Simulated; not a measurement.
# How the atoms sit in K₅As₄

K₅As₄ in the monoclinic space group Cm, a = 11.586 Å, b = 5.131 Å, c = 10.317 Å and β = 112.5°. This is the relaxed structure, by PBEsol.

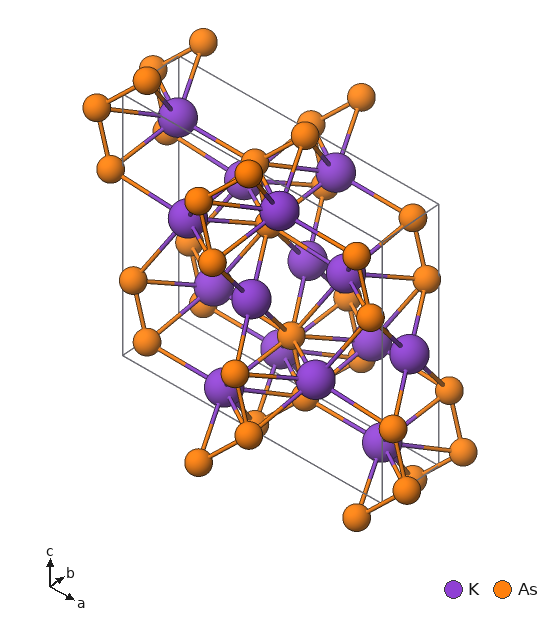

Thin lines mark the conventional cell. Atoms beyond the cell are drawn where they complete the neighbours of those inside.

Of the 10 K atoms in the cell, 4 have seven As neighbours, 3.38–3.47 Å away. 4 have six As neighbours, 3.42–3.56 Å away. The other 2 have four As neighbours, 3.37 Å away, in a flat square. The bonds link all atoms into one three-dimensional net.

The conventional cell holds 2 formula units in 566.7 Å³, which makes a density of 2.90 g/cm³. The structure is taken as given: this run doesn't tell whether it is the form that the compound takes at room conditions.

Run time: 2.8 min on 4 threads of Arm Neoverse V1, shared host (cell relaxation, PBEsol, K5As4, 9 atoms, k-mesh 8×8×4, cutoff 420 eV).
